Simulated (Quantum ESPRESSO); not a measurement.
## Cr: 7 runs along one coordinate

System: Cr (Im-3m, 1 atom in the cell).
Method: Kohn-Sham DFT of a periodic cell, vdW-DF3-opt2, PseudoDojo 0.4.1 SR PBE standard, spin-polarised (Quantum ESPRESSO 7.5).

The 7 runs differ only in the geometry, by an even scaling of the cell at fixed fractional positions. The structure derives from a Materials Project entry.

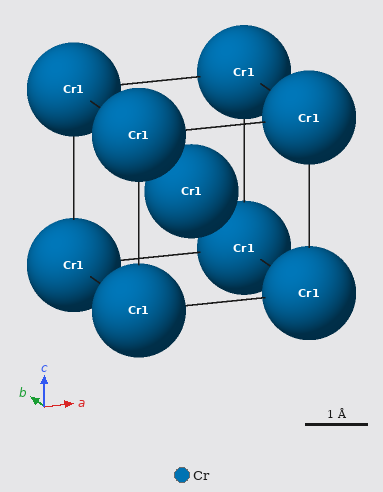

Figure 1. The structure of run 4 (spheres-only view of the cell 2 times as large as that of the calculation, set on its symmetry axes, seen slightly off an axis; atoms are numbered from 1 in the order of the input). An atom can appear more than once, as a periodic image.

### Input of run 4
```
&CONTROL
  calculation = 'scf'
  prefix = 'pwscf'
  outdir = './tmp'
  pseudo_dir = './pseudo'
  tprnfor = .true.
  tstress = .true.
  disk_io = 'nowf'
/
&SYSTEM
  ibrav = 0
  nat = 1
  ntyp = 1
  ecutwfc = 94
  nbnd = 16
  input_dft = 'vdw-df3-opt2'
  occupations = 'smearing'
  smearing = 'fd'
  degauss = 0.00367493
  nspin = 2
  starting_magnetization(1) = 0.2143
/
&ELECTRONS
  conv_thr = 2d-10
  electron_maxstep = 120
  mixing_beta = 0.3
/
ATOMIC_SPECIES
Cr    51.9961 Cr.upf
CELL_PARAMETERS angstrom
  -1.4844496776    1.4844496776    1.4844496776
   1.4844496776   -1.4844496776    1.4844496776
   1.4844496776    1.4844496776   -1.4844496776
ATOMIC_POSITIONS crystal
Cr     0.0000000000    0.0000000000    0.0000000000
K_POINTS automatic
12 12 12 0 0 0
```

Command:
```bash
OMP_NUM_THREADS=1 pw.x -in pw.in > pw.out
```

Run 3 differs from it as follows:
```diff
-  -1.4844496776    1.4844496776    1.4844496776
-   1.4844496776   -1.4844496776    1.4844496776
-   1.4844496776    1.4844496776   -1.4844496776
+  -1.4744866279    1.4744866279    1.4744866279
+   1.4744866279   -1.4744866279    1.4744866279
+   1.4744866279    1.4744866279   -1.4744866279
```

### Results, with one run withheld

| run | volume per atom (Å³) | free energy per atom, from the lowest run given (meV) | pressure (GPa) |
| --- | --- | --- | --- |
| 1 | 12.299 | 0.00 | −19.79 |
| 2 | 12.561 | 35.32 | −23.51 |
| 3 | 12.823 | ? | ? |
| 4 | 13.084 | 122.40 | −29.67 |
| 5 | 13.346 | 172.84 | −32.20 |
| 6 | 13.608 | 227.19 | −34.42 |
| 7 | 13.870 | 284.96 | −36.37 |

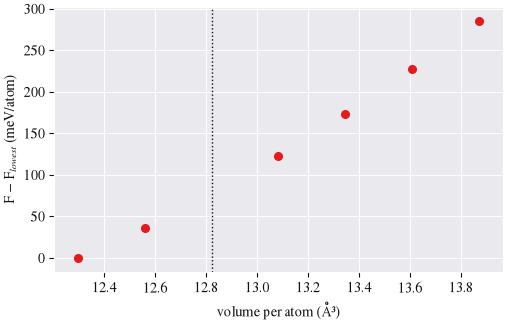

Figure 2. Free energy per atom of the runs given; the dotted line marks run 3.

Estimate the energy of run 3 from the others.

A cubic polynomial in V^(−2/3) (the Birch–Murnaghan form), fitted to the 6 runs given, misses them by at most 0.04 meV per atom. With x = V^(−2/3) − 0.17987 Å⁻², it reads F = 126.95 − 20364 x + 5.2002e+05 x² + 7.7244e+05 x³ (meV per atom). At run 3 it gives 76.43 meV per atom, and the run itself gives 76.34. The slope of the fit gives a pressure −dF/dV of −26.73 GPa there, and the run prints −26.78 GPa. The two needn't agree exactly: the fit is approximate, and the printed stress is taken on a finite basis. The fit has no minimum inside this range.

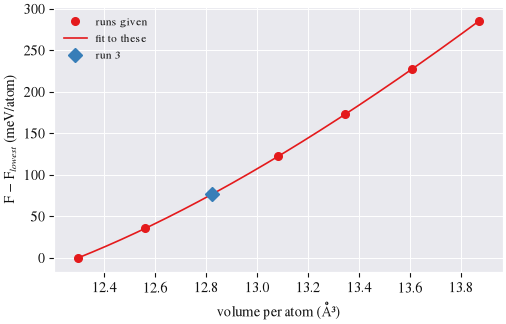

Figure 3. The fit and the withheld run.

### Some lines of the output (run 3)
```
[...]
     total energy              =    -177.98871135 Ry
     total energy              =    -177.99145715 Ry
     total energy              =    -177.99171458 Ry
     total energy              =    -177.99180862 Ry
     total energy              =    -177.99180035 Ry
     total energy              =    -177.99182075 Ry
     total energy              =    -177.99182395 Ry
     total energy              =    -177.99182407 Ry
     total energy              =    -177.99182408 Ry
     the Fermi energy is    17.2545 ev
!    total energy              =    -177.99182408 Ry
     The total energy is F=E-TS. E is the sum of the following terms:
     Computing stress (Cartesian axis) and pressure
          total   stress  (Ry/bohr**3)                   (kbar)     P=     -267.81
```

Notes: Further notes kept with the run: potentials made for another functional. Points of doubt noted for this run: potentials made for another functional.

Time and hardware: 7 timed runs behind this (vdW-DF3-opt2 single point) took 81 s to 1.7 min of wall time each (median 91 s), on one thread of Intel Xeon Platinum 8581C (Emerald Rapids). The hosts were shared with other jobs.
